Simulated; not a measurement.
# LiF: a jump into a vacancy on the Li sites, part 2 of 3

Aim: for LiF, estimate the barrier for vacancy migration on the Li sites.

DFT PBE, scalar-relativistic, plane waves, PAW. Earlier steps stand in the parts before.

### Step 4. The atom set half-way, relaxed in that symmetry

input.yaml reads:

```yaml
crystal:
  lattice:
    - [4.0670678689, 0.0, 4.0670678689]
    - [0.0, -4.0670678689, 4.0670678689]
    - [4.0670678689, -4.0670678689, 0.0]
  atoms:
    - { symbol: Li, position: [0.0, -0.25, 0.5] }
    - { symbol: Li, position: [0.5, 0.5, 0.5] }
    - { symbol: Li, position: [0.5, 0.0, 0.5] }
    - { symbol: Li, position: [0.0, 0.5, 1.0] }
    - { symbol: Li, position: [0.0, 0.0, 1.0] }
    - { symbol: Li, position: [0.5, 0.5, 1.0] }
    - { symbol: Li, position: [0.5, 0.0, 1.0] }
    - { symbol: F, position: [0.75, 0.75, 0.25] }
    - { symbol: F, position: [0.75, 0.25, 0.25] }
    - { symbol: F, position: [0.25, 0.75, 0.25] }
    - { symbol: F, position: [0.25, 0.25, 0.25] }
    - { symbol: F, position: [0.75, 0.75, 0.75] }
    - { symbol: F, position: [0.75, 0.25, 0.75] }
    - { symbol: F, position: [0.25, 0.75, 0.75] }
    - { symbol: F, position: [0.25, 0.25, 0.75] }
total_charge: -1
basis:
  ecutwfc: 420
kpoints:
  mp_grid: { grid: [4, 4, 4] }
hamiltonian:
  xc: pbe
scf:
  occupations: { method: gaussian, width: 0.05 }
output:
  forces: true
  stress: true
  eigenvalues: true
relax:
  adjacent_minimum: "off"
  f_tol: 0.02
  max_steps: 60
  escape_saddle: false
```

Run with:

```
$ dft run input.yaml --threads 4 --pin off --max-ram 9216MiB --backend cpu --events-out ev --progress --plain --runs-dir out
```

Log:

```text
Warning: output.stress: scf.convergence.dr2_threshold = 1e-7 eV (the SCF's general default) is looser than the 1.5e-9 eV advised for a printed stress (1e-10 eV for each atom of the cell: 15). What an SCF threshold leaves in a stress goes as its square root, and in the free energy as the threshold itself, and one threshold admits the most on a small cell: of the crystals measured, under no hybrid functional and no lock of the moments, on runs that ended without the residual-converged pass, on stresses that held no estimate of that error, the worst erred by over 100 MPa in a component at 1e-7 eV an atom and by under 5 at 1e-10. Every solve of this run answers to scf.convergence.dr2_threshold, and the tensor of one is reported: a single SCF on the reported geometry and on this run's grids (its basis.xc_grid and basis.ecutrho_ratio typed), with scf.convergence.dr2_threshold at 1.5e-9 eV or tighter, prints it and tightens no other solve. Else set scf.convergence.dr2_threshold to 1.5e-9 eV or tighter. The threshold is an SCF's pass mark: one that does not reach it within its budget of iterations ends unconverged, or closes short of it on a stop that the run arms, and scf.convergence.dr2_threshold's page says what that costs each kind of run
Warning: RAYON_NUM_THREADS=4 ignored (pool sized by the plan → 4); use --threads N
Engine: dft, x86_64-unknown-linux-gnu
Pseudopotentials: kind: paw
Pseudopotential: Li, paw, valence charge 3, recommended cutoff 420 eV (normal), Li.paw
Pseudopotential: F, paw, valence charge 7, recommended cutoff 420 eV (normal), F.paw
Functional definition: PBE
  parameter kappa = 0.804
  parameter beta = 0.06672455060314922
  exchange = pbe_x(kappa = kappa, mu = beta*pi^2/3)
  correlation = pbe_c(beta = beta)
Crystal: 15 atoms, lattice volume = 134.547 Å³
Basis set: ecut = 420 eV, 2685 PW (Γ), exchange–correlation on 80×80×80 points (8 copies of the dense FFT grid, shifted against one another)
Bands: 54, of which v1, the nominal top of the filled ones, is band 39 counted from 1 (38 counted from 0)
Symmetry: 8 space group operations
Space group: Immm (ITA 71), of the structure as read, at distance tolerance 5.1e-5 Å
k-points: 18 of 64
Non-local potential: Li, projectors of the file, l = 0: 3, l = 1: 2, l = 2: 1
Non-local potential: F, projectors of the file, l = 0: 2, l = 1: 2, l = 2: 1
PAW form: soft (Blöchl's): semilocal exchange-correlation on the pseudo side does not see the compensation charge
PAW one-centre angular grid: Li, 110 points (default); XC on 64 Gauss nodes
PAW one-centre angular grid: F, 110 points (default); XC on 64 Gauss nodes
Initial density: superposition of atomic densities (neutral atoms scaled as one to the charged cell's electrons: chi_scale 0, normalization atom), corrected by the library's trained network
Initial wavefunctions: pseudopotential atomic-orbital guess
Functional: x = pbe(κ = 0.804, μ = 0.2195149727645171), c = pbe(β = 0.06672455060314922)
SCF iter   1: F=—  HF=-7915.831296 eV  |F-HF|=—  |Δ(HF+E_count)|=         —  Δρ=3.68e-2  dr2=1.13e0  ethr=1.77e-3  ⟨swp⟩=7.0  Hψ=4571  notcnv=0  defer=62
preconditioner: auto → Resta (q_TF=auto, 2.491 Å⁻¹)  ε∞=2.8  [insulator: Δε(μ)=7.751 eV  Ē_g=19.224 eV  σ=0.050 eV  W_gap=1.00  n_scr=26 (ndim 8)  ℏωp=25.6 eV  f_vac=0.023  D(μ)=0.00/eV (n_scr^D=0)  ε∞_Penn≈2.8]
SCF iter   2: F=—  HF=-7915.497626 eV  |F-HF|=—  |Δ(HF+E_count)|=   3.34e-1  Δρ=7.86e-3  dr2=5.52e-2  ethr=1.45e-3  ⟨swp⟩=2.1  Hψ=1806  notcnv=0  defer=166
SCF iter   3: F=—  HF=-7915.490139 eV  |F-HF|=—  |Δ(HF+E_count)|=   7.49e-3  Δρ=3.70e-3  dr2=2.16e-2  ethr=7.07e-5  ⟨swp⟩=2.9  Hψ=1343  notcnv=0  defer=166
SCF iter   4: F=—  HF=-7915.484314 eV  |F-HF|=—  |Δ(HF+E_count)|=   5.82e-3  Δρ=1.48e-3  dr2=2.47e-3  ethr=2.77e-5  ⟨swp⟩=2.8  Hψ=1496  notcnv=0  defer=166
SCF iter   5: F=—  HF=-7915.483908 eV  |F-HF|=—  |Δ(HF+E_count)|=   4.06e-4  Δρ=3.83e-4  dr2=2.15e-4  ethr=3.16e-6  ⟨swp⟩=2.0  Hψ=1602  notcnv=0  defer=166
SCF iter   6: F=-7915.483910 eV  HF=-7915.483907 eV  |F-HF|=3.38e-6  |Δ(HF+E_count)|=   1.32e-6  Δρ=6.48e-5  dr2=5.59e-6  ethr=1.28e-8  ⟨swp⟩=12.1  Hψ=5772  notcnv=0
SCF 1 converged in 6 iterations: F = -7915.483910 eV  dr2 = 5.59e-6
relax step   1: F+E_penalty+E_count = -7915.48391017 eV  Δ(F+E_penalty+E_count) = +0.000e0 eV  max|allowed force component| = 3.857e0 eV/Å  Δτ_max = 0.0000 Å  (6 SCF iters, dr2 threshold 1.00e-5 eV, accepted)
Initial density: handed on by an earlier stage of this run
Initial wavefunctions: those handed on with the density
iter 1 solved again at ethr=6.94e-5 eV; its pass at ethr=3.10e-3 eV (dr2=5.41e-2 eV) is discarded
SCF iter   1: F=—  HF=-7916.501633 eV  |F-HF|=—  |Δ(HF+E_count)|=         —  Δρ=1.14e-2  dr2=5.41e-2  ethr=6.94e-5  ⟨swp⟩=1.0  Hψ=3482  notcnv=0  defer=162
preconditioner: auto → Resta (q_TF=auto, 2.491 Å⁻¹)  ε∞=2.7  [insulator: Δε(μ)=7.847 eV  Ē_g=19.525 eV  σ=0.050 eV  W_gap=1.00  n_scr=26 (ndim 8)  ℏωp=25.6 eV  f_vac=0.023  D(μ)=0.00/eV (n_scr^D=0)  ε∞_Penn≈2.7]
SCF iter   2: F=—  HF=-7916.507577 eV  |F-HF|=—  |Δ(HF+E_count)|=   5.94e-3  Δρ=5.85e-3  dr2=1.48e-2  ethr=6.93e-5  ⟨swp⟩=2.4  Hψ=1221  notcnv=0  defer=162
SCF iter   3: F=—  HF=-7916.511685 eV  |F-HF|=—  |Δ(HF+E_count)|=   4.11e-3  Δρ=1.75e-3  dr2=2.54e-3  ethr=1.89e-5  ⟨swp⟩=2.3  Hψ=1426  notcnv=0  defer=162
SCF iter   4: F=—  HF=-7916.511063 eV  |F-HF|=—  |Δ(HF+E_count)|=   6.22e-4  Δρ=2.83e-4  dr2=1.02e-4  ethr=3.26e-6  ⟨swp⟩=2.0  Hψ=1344  notcnv=0  defer=164
SCF iter   5: F=-7916.511047 eV  HF=-7916.511050 eV  |F-HF|=3.70e-6  |Δ(HF+E_count)|=   1.31e-5  Δρ=8.20e-5  dr2=7.05e-6  ethr=1.28e-7  ⟨swp⟩=9.6  Hψ=4837  notcnv=0
SCF 2 converged in 5 iterations: F = -7916.511047 eV  dr2 = 7.05e-6
relax step   2: F+E_penalty+E_count = -7916.51104653 eV  Δ(F+E_penalty+E_count) = -1.027e0 eV  max|allowed force component| = 1.995e0 eV/Å  Δτ_max = 0.0885 Å  (5 SCF iters, dr2 threshold 1.00e-4 eV, accepted)
SCF iter   1: F=—  HF=-7916.999970 eV  |F-HF|=—  |Δ(HF+E_count)|=         —  Δρ=1.09e-2  dr2=5.57e-2  ethr=7.13e-4  ⟨swp⟩=3.8  Hψ=2634  notcnv=0  defer=140
preconditioner: auto → Resta (q_TF=auto, 2.491 Å⁻¹)  ε∞=2.7  [insulator: Δε(μ)=8.290 eV  Ē_g=19.502 eV  σ=0.050 eV  W_gap=1.00  n_scr=26 (ndim 8)  ℏωp=25.6 eV  f_vac=0.024  D(μ)=0.00/eV (n_scr^D=0)  ε∞_Penn≈2.7]
SCF iter   2: F=—  HF=-7917.013431 eV  |F-HF|=—  |Δ(HF+E_count)|=   1.35e-2  Δρ=5.69e-3  dr2=1.64e-2  ethr=7.14e-5  ⟨swp⟩=2.0  Hψ=1217  notcnv=0  defer=165
SCF iter   3: F=—  HF=-7917.020453 eV  |F-HF|=—  |Δ(HF+E_count)|=   7.02e-3  Δρ=1.95e-3  dr2=3.30e-3  ethr=2.10e-5  ⟨swp⟩=2.1  Hψ=1299  notcnv=0  defer=165
SCF iter   4: F=—  HF=-7917.019627 eV  |F-HF|=—  |Δ(HF+E_count)|=   8.25e-4  Δρ=3.44e-4  dr2=1.06e-4  ethr=4.23e-6  ⟨swp⟩=2.0  Hψ=1275  notcnv=0  defer=165
SCF iter   5: F=-7917.019642 eV  HF=-7917.019644 eV  |F-HF|=2.39e-6  |Δ(HF+E_count)|=   1.68e-5  Δρ=8.50e-5  dr2=7.13e-6  ethr=1.28e-7  ⟨swp⟩=8.9  Hψ=4797  notcnv=0
SCF 3 converged in 5 iterations: F = -7917.019642 eV  dr2 = 7.13e-6
relax step   3: F+E_penalty+E_count = -7917.01964188 eV  Δ(F+E_penalty+E_count) = -5.086e-1 eV  max|allowed force component| = 3.337e-1 eV/Å  Δτ_max = 0.1128 Å  (5 SCF iters, dr2 threshold 1.00e-4 eV, accepted)
SCF iter   1: F=—  HF=-7917.079416 eV  |F-HF|=—  |Δ(HF+E_count)|=         —  Δρ=1.10e-2  dr2=6.45e-2  ethr=8.42e-4  ⟨swp⟩=3.2  Hψ=2383  notcnv=0  defer=169
preconditioner: auto → Resta (q_TF=auto, 2.491 Å⁻¹)  ε∞=2.7  [insulator: Δε(μ)=8.150 eV  Ē_g=19.491 eV  σ=0.050 eV  W_gap=1.00  n_scr=26 (ndim 8)  ℏωp=25.6 eV  f_vac=0.025  D(μ)=0.00/eV (n_scr^D=0)  ε∞_Penn≈2.7]
SCF iter   2: F=—  HF=-7917.089209 eV  |F-HF|=—  |Δ(HF+E_count)|=   9.79e-3  Δρ=5.88e-3  dr2=1.93e-2  ethr=8.27e-5  ⟨swp⟩=2.0  Hψ=1187  notcnv=0  defer=169
SCF iter   3: F=—  HF=-7917.095641 eV  |F-HF|=—  |Δ(HF+E_count)|=   6.43e-3  Δρ=1.87e-3  dr2=2.65e-3  ethr=2.47e-5  ⟨swp⟩=2.0  Hψ=1331  notcnv=0  defer=169
SCF iter   4: F=—  HF=-7917.094879 eV  |F-HF|=—  |Δ(HF+E_count)|=   7.62e-4  Δρ=3.27e-4  dr2=8.03e-5  ethr=3.40e-6  ⟨swp⟩=2.0  Hψ=1379  notcnv=0  defer=169
SCF iter   5: F=—  HF=-7917.094940 eV  |F-HF|=—  |Δ(HF+E_count)|=   6.10e-5  Δρ=1.19e-4  dr2=1.09e-5  ethr=1.03e-7  ⟨swp⟩=2.1  Hψ=1254  notcnv=0  defer=169
SCF iter   6: F=-7917.094938 eV  HF=-7917.094939 eV  |F-HF|=8.67e-7  |Δ(HF+E_count)|=   1.46e-6  Δρ=5.17e-5  dr2=1.90e-6  ethr=8.92e-9  ⟨swp⟩=11.1  Hψ=4486  notcnv=0
SCF 4 converged in 6 iterations: F = -7917.094938 eV  dr2 = 1.90e-6
relax step   4: F+E_penalty+E_count = -7917.09493804 eV  Δ(F+E_penalty+E_count) = -7.530e-2 eV  max|allowed force component| = 7.182e-2 eV/Å  Δτ_max = 0.0900 Å  (6 SCF iters, dr2 threshold 6.96e-6 eV, accepted)
SCF iter   1: F=—  HF=-7917.101152 eV  |F-HF|=—  |Δ(HF+E_count)|=         —  Δρ=2.87e-3  dr2=2.94e-3  ethr=6.04e-5  ⟨swp⟩=3.9  Hψ=2244  notcnv=0  defer=168
preconditioner: auto → Resta (q_TF=auto, 2.491 Å⁻¹)  ε∞=2.7  [insulator: Δε(μ)=8.150 eV  Ē_g=19.484 eV  σ=0.050 eV  W_gap=1.00  n_scr=26 (ndim 8)  ℏωp=25.6 eV  f_vac=0.024  D(μ)=0.00/eV (n_scr^D=0)  ε∞_Penn≈2.7]
SCF iter   2: F=—  HF=-7917.101808 eV  |F-HF|=—  |Δ(HF+E_count)|=   6.56e-4  Δρ=1.51e-3  dr2=8.83e-4  ethr=3.76e-6  ⟨swp⟩=1.0  Hψ=1134  notcnv=0  defer=168
SCF iter   3: F=—  HF=-7917.102179 eV  |F-HF|=—  |Δ(HF+E_count)|=   3.72e-4  Δρ=3.98e-4  dr2=1.20e-4  ethr=1.13e-6  ⟨swp⟩=2.2  Hψ=1211  notcnv=0  defer=168
SCF iter   4: F=—  HF=-7917.102154 eV  |F-HF|=—  |Δ(HF+E_count)|=   2.53e-5  Δρ=7.86e-5  dr2=4.70e-6  ethr=1.54e-7  ⟨swp⟩=2.1  Hψ=1279  notcnv=0  defer=168
SCF iter   5: F=—  HF=-7917.102114 eV  |F-HF|=—  |Δ(HF+E_count)|=   3.93e-5  Δρ=1.01e-5  dr2=7.35e-8  ethr=1.28e-10  ⟨swp⟩=8.6  Hψ=4567  notcnv=0
SCF iter   6: F=-7917.102115 eV  HF=-7917.102115 eV  |F-HF|=2.86e-10  |Δ(HF+E_count)|=   6.14e-8  Δρ=4.44e-6  dr2=1.67e-8  ethr=9.43e-11  ⟨swp⟩=2.0  Hψ=3072  notcnv=0
SCF 5 converged in 6 iterations: F = -7917.102115 eV  dr2 = 1.67e-8
relax step   5: F+E_penalty+E_count = -7917.10211450 eV  Δ(F+E_penalty+E_count) = -7.176e-3 eV  max|allowed force component| = 1.794e-2 eV/Å  Δτ_max = 0.0289 Å  (6 SCF iters, accepted)
SCF converged after 6 iterations
Free energy (F): -7917.102115 eV
Harris-Foulkes:  -7917.102115 eV  (|F-HF|=2.86e-10)
Internal energy: -7917.102115 eV  (E = F + TS)
E sigma→0 (E₀):  -7917.102115 eV
Fermi energy:    4.736114 eV
--- Per-component energies (eV) ---
  E_band       = -914.877110
  E_kinetic    = 1831.885541
  E_local      = -5350.600850  (includes V_loc(G=0)·N_el)
  E_nonlocal   = 358.291041
  E_hartree    = 1901.536945
  E_xc         = -730.006244
  E_vxc        = -936.404725  (∫ρ·V_xc dr)
  E_paw        = -1754.721117  (= ΣΔE_a)
  E_vpaw       = -621.140121  (= ΣTr[D̂ρ^β])
  E_aug_tail   = 0.016704  (compensation charges beyond the density's cutoff)
  E_ewald      = -4173.504133
  E_smearing   = -0.000000  (= −TS)
  E_closure    = -0.000000  (closes the sum)
  E_deformation_potential = -13.898255  (in the stress; not in F)
  Σ components = -7917.102115   (vs F -7917.102115, Δ=0.00e0)
--- Forces (eV/Å), atoms counted from 1 ---
  atom   1  Li     0.00000000     0.00000000     0.00000000
  atom   2  Li    -0.00929416     0.00342484     0.00342484
  atom   3  Li     0.00929416    -0.00342484    -0.00342484
  atom   4  Li    -0.00929416    -0.00342484    -0.00342484
  atom   5  Li     0.00929416     0.00342484     0.00342484
  atom   6  Li     0.00000000     0.00375477    -0.00375477
  atom   7  Li     0.00000000    -0.00375477     0.00375477
  atom   8  F     -0.00217273     0.00294721    -0.00294721
  atom   9  F     -0.00217273    -0.00294721     0.00294721
  atom  10  F      0.00000000    -0.00084400    -0.00084400
  atom  11  F      0.00000000     0.01794331     0.01794331
  atom  12  F      0.00000000     0.00084400     0.00084400
  atom  13  F      0.00000000    -0.01794331    -0.01794331
  atom  14  F      0.00217273    -0.00294721     0.00294721
  atom  15  F      0.00217273     0.00294721    -0.00294721
  max |Σ_I F_I| component: 1.30e-18 eV/Å
--- Stress (GPa, compression-positive) ---
       -6.309070      -0.000000      -0.000000
        0.000000      -3.022221       4.100799
       -0.000000       4.100799      -3.022221
  P = ⅓ Tr σ = -4.1178 GPa (-41.178 kbar)
--- Band table (eV; the first three rows and the last of 18) ---
  k-point 0: bands = ["-41.0357", "-41.0130", "-41.0071", "-40.9962", "-40.9750", "-40.4669", "-40.4462", "-19.6473", "-19.2430", "-19.1969", "-19.1958", "-19.1811", "-18.9577", "-18.8278", "-18.7000", "-2.5997", "-2.4512", "-2.3965", "-2.1657", "-2.1450", "-2.1127", "-2.0324", "-0.7280", "-0.7269", "-0.6463", "-0.6122", "-0.5733", "-0.3941", "-0.0530", "-0.0379", "-0.0068", "0.0335", "0.0424", "0.1512", "0.1903", "0.3233", "0.3784", "0.4234", "0.6569", "8.8153", "10.7894", "11.1543", "11.7225", "12.3267", "12.7184", "14.3537", "15.0856", "15.2594", "15.5840", "15.9362", "15.9669", "16.4002", "16.6799", "16.8019"]
  k-point 1: bands = ["-41.0314", "-41.0149", "-41.0070", "-40.9995", "-40.9740", "-40.4672", "-40.4462", "-19.6239", "-19.3085", "-19.2100", "-19.1497", "-19.1170", "-18.9915", "-18.8405", "-18.7167", "-2.4198", "-2.3855", "-2.1783", "-2.0863", "-1.9731", "-1.9615", "-1.8504", "-1.0720", "-0.6869", "-0.6310", "-0.6048", "-0.5482", "-0.4009", "-0.2607", "-0.2359", "-0.2029", "-0.0675", "-0.0575", "0.0716", "0.1834", "0.2120", "0.2815", "0.3835", "0.5090", "9.2734", "10.8873", "11.5644", "11.9623", "12.8868", "12.9236", "14.0609", "14.9655", "15.0129", "15.2322", "15.8722", "16.1716", "16.3851", "16.5435", "16.5462"]
  k-point 2: bands = ["-41.0227", "-41.0210", "-41.0067", "-41.0031", "-40.9730", "-40.4675", "-40.4462", "-19.5975", "-19.3423", "-19.2258", "-19.0788", "-19.0668", "-19.0650", "-18.8559", "-18.7339", "-2.3520", "-2.1609", "-1.9766", "-1.8896", "-1.7925", "-1.7513", "-1.5533", "-0.9794", "-0.9682", "-0.8480", "-0.7630", "-0.6147", "-0.5314", "-0.4538", "-0.4029", "-0.3793", "-0.2730", "-0.1829", "-0.0567", "0.1928", "0.2214", "0.2546", "0.3538", "0.4406", "9.9775", "10.5714", "11.9751", "13.0419", "13.0940", "13.4653", "13.8632", "14.2901", "14.2995", "15.0327", "15.7065", "15.8934", "16.7152", "16.8214", "16.8539"]
  k-point 17: bands = ["-41.0288", "-41.0188", "-41.0088", "-40.9946", "-40.9752", "-40.4679", "-40.4462", "-19.4509", "-19.3235", "-19.2358", "-19.1900", "-19.1789", "-18.9624", "-18.9331", "-18.7087", "-1.8817", "-1.7509", "-1.7178", "-1.6189", "-1.6001", "-1.4323", "-1.3562", "-1.3517", "-1.1141", "-0.9960", "-0.9833", "-0.9352", "-0.6923", "-0.5213", "-0.4766", "-0.4268", "-0.4200", "-0.2689", "-0.1958", "-0.0948", "0.0243", "0.0472", "0.2896", "0.5385", "11.0403", "11.1546", "11.4431", "12.0767", "12.9350", "13.7680", "14.4699", "14.6174", "15.1202", "15.3471", "15.4819", "15.7260", "16.1159", "16.5877", "16.9066"]
--- Relaxed structure (5 steps of the walk, 5 accepted, 0 SCFs on fresh bases) ---
  F+E_penalty+E_count = -7917.10211450 eV   max|allowed force component| = 1.794e-2 eV/Å
  atoms:
    - { symbol: Li, position: [0.0, -0.25, 0.5] }
    - { symbol: Li, position: [0.5421730339498096, 0.47673479030339055, 0.5043573854434095] }
    - { symbol: Li, position: [0.45782696605019024, 0.023265209696609612, 0.49564261455659075] }
    - { symbol: Li, position: [0.004357385443409356, 0.4767347903033905, 1.0421730339498096] }
    - { symbol: Li, position: [-0.004357385443409379, 0.02326520969660959, 0.9578269660501905] }
    - { symbol: Li, position: [0.5, 0.49356015325086955, 0.9999999999999999] }
    - { symbol: Li, position: [0.49999999999999983, 0.006439846749130507, 1.0000000000000002] }
    - { symbol: F, position: [0.7565391536284217, 0.7534445074722146, 0.2565391536284217] }
    - { symbol: F, position: [0.7565391536284218, 0.23347718527094197, 0.25653915362842167] }
    - { symbol: F, position: [0.2904589797508674, 0.75, 0.20954102024913268] }
    - { symbol: F, position: [0.2706425121785725, 0.25, 0.2293574878214275] }
    - { symbol: F, position: [0.7095410202491326, 0.75, 0.7904589797508673] }
    - { symbol: F, position: [0.7293574878214277, 0.25000000000000017, 0.7706425121785723] }
    - { symbol: F, position: [0.2434608463715784, 0.7465554925277854, 0.7434608463715782] }
    - { symbol: F, position: [0.2434608463715784, 0.26652281472905803, 0.7434608463715782] }
```

Run time: 8 s. Hardware: 4 threads of an x86-64 CPU, shared host; peak memory 0.66 GiB.

Step by step:

| step | E - E(step 1) (eV/cell) | largest force component (eV/Å) |
| --- | --- | --- |
| 1 | 0.0000 | 3.8574 |
| 2 | -1.0271 | 1.9948 |
| 3 | -1.5357 | 0.3337 |
| 4 | -1.6110 | 0.0718 |
| 5 | -1.6182 | 0.0179 |

Step 1 is the start.

### Step 5. Relaxing the state after the jump

Edit input.yaml of step 4 so:

```diff
@@ -6,3 +6,3 @@
   atoms:
-    - { symbol: Li, position: [0.0, -0.25, 0.5] }
+    - { symbol: Li, position: [0.0, -0.5, 0.5] }
     - { symbol: Li, position: [0.5, 0.5, 0.5] }
@@ -34,2 +34,6 @@
   eigenvalues: true
+  write_density: true
+  write_potential: true
+  elf: true
+  volumetric_format: npy
 relax:
@@ -37,3 +41,2 @@
   f_tol: 0.02
-  max_steps: 60
-  escape_saddle: false
+  max_steps: 50
```

Run with:

```
$ dft run input.yaml --threads 4 --pin off --max-ram 9216MiB --backend cpu --events-out ev --progress --plain --runs-dir out
```

Log (excerpt; [...] marks lines left out):

```text
Warning: output.stress: scf.convergence.dr2_threshold = 1e-7 eV (the SCF's general default) is looser than the 1.5e-9 eV advised for a printed stress (1e-10 eV for each atom of the cell: 15). What an SCF threshold leaves in a stress goes as its square root, and in the free energy as the [...]
Warning: RAYON_NUM_THREADS=4 ignored (pool sized by the plan → 4); use --threads N
[...]
[... 3 set-up lines as earlier in the session ...]
[...]
    - { symbol: Li, position: [0.5, 0.5, 1.0] }
    - { symbol: Li, position: [0.5, 0.0, 1.0] }
    - { symbol: F, position: [0.75, 0.75, 0.25] }
    - { symbol: F, position: [0.7403701884673906, 0.2596298115326094, 0.24037018846739056] }
    - { symbol: F, position: [0.2596298115326094, 0.7403701884673906, 0.24037018846739056] }
    - { symbol: F, position: [0.2596298115326095, 0.2596298115326095, 0.2403701884673905] }
    - { symbol: F, position: [0.7403701884673907, 0.7403701884673907, 0.7596298115326093] }
    - { symbol: F, position: [0.7403701884673906, 0.25962981153260944, 0.7596298115326094] }
    - { symbol: F, position: [0.25962981153260944, 0.7403701884673906, 0.7596298115326094] }
    - { symbol: F, position: [0.25, 0.25, 0.75] }
```

Run time: 3.5 s. Hardware: 4 threads of an x86-64 CPU, shared host; peak memory 0.63 GiB.

Relaxation path:

```
step  E - E(step 1) (eV/cell)  largest force component (eV/Å)
   1                   0.0000                          0.7134
   2                  -0.1661                          0.1340
   3                  -0.1719                          0.0051
   4                  -0.1719                          0.0051
```

Step 1 is the start.

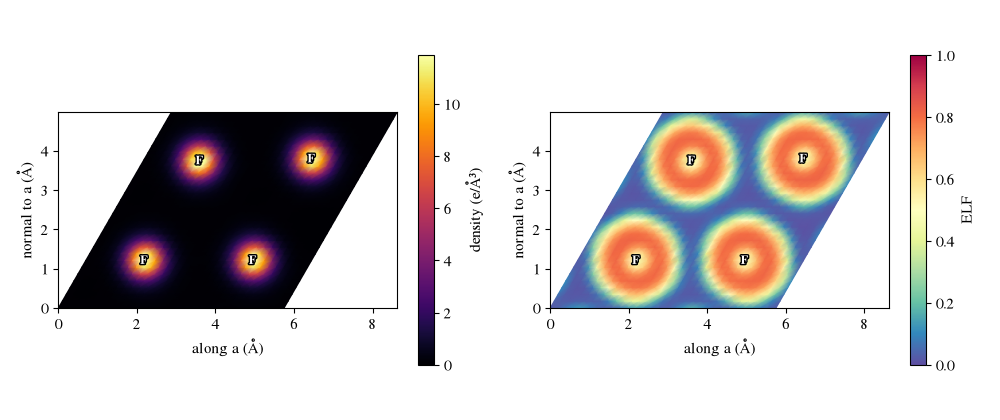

Density (left) and ELF (right) in a lattice plane of the grid's cell (edges 5.75 and 5.75 Å, at 0.250 of the third edge), which holds F. Only atoms in the plane are labelled; the density scale stops at 11.87 e/Å³. Both are smooth fields of the valence electrons: close to the nuclei they are not physical.

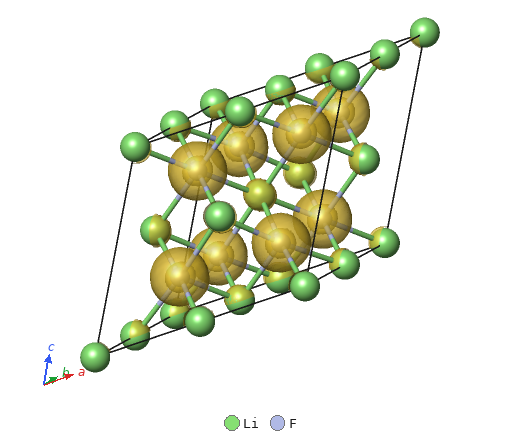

Surface of ELF = 0.76, drawn in one cell.

Maxima of ELF outside the ion cores: 0.82 in the shell around F, 0.6 Å from F.

[end of part 2 of 3]
